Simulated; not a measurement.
# How the magnetic order of GdIn melts

GdIn (space group P4/mmm, No. 123), a = 3.830 Å and c = 3.640 Å. Classical Heisenberg spins (512 of them), simulated by Monte Carlo with exchange couplings computed with PBEsol with a Hubbard term (U − J = 6.0 eV on Gd, a chosen value on which the result depends).

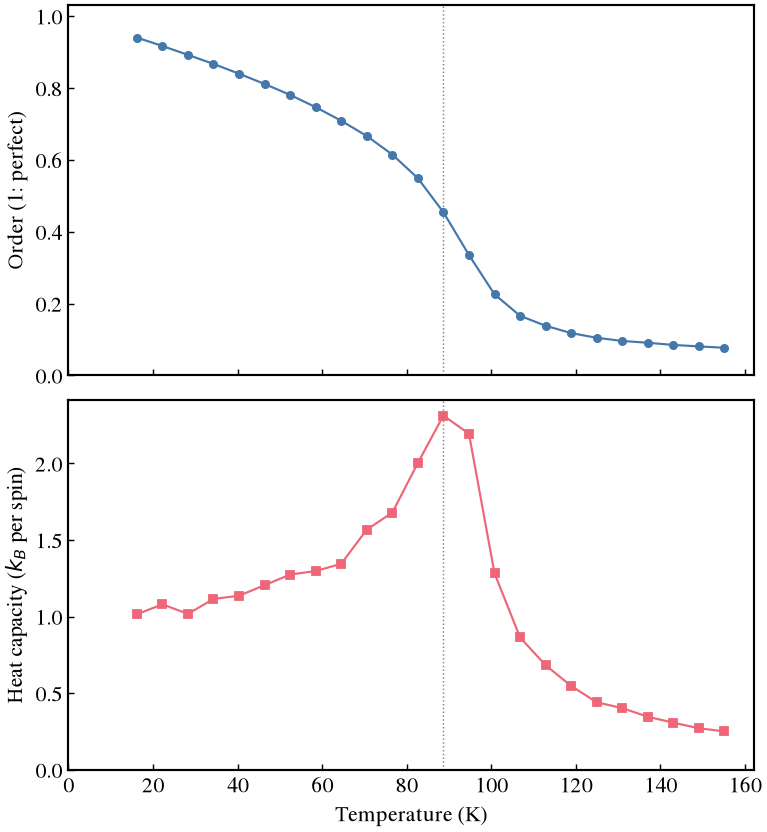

The heat capacity peaks near 89 K, where the antiferromagnetic order breaks down; the grid of temperatures makes this uncertain by some 6 K. Mean-field theory with the same couplings puts the transition at 134 K, about 50 % higher, because it leaves out the fluctuations of neighbouring spins. Couplings and temperature belong to the order that was computed; the real material may order differently. Above the peak a little order remains because the simulated piece of crystal is finite, and the scatter of the points is statistical. Towards low temperature the heat capacity tends to one k_B per spin, not to zero: the spins are classical vectors.

The run (SCF, exchange couplings and bands, from a saved state, PBEsol+U, spin-polarised, GdIn, 4 atoms, k-mesh 10×5×10, cutoff 420 eV) took 17 min on 4 threads of Arm Neoverse V1, shared host. The earlier runs whose files it reads are not counted.
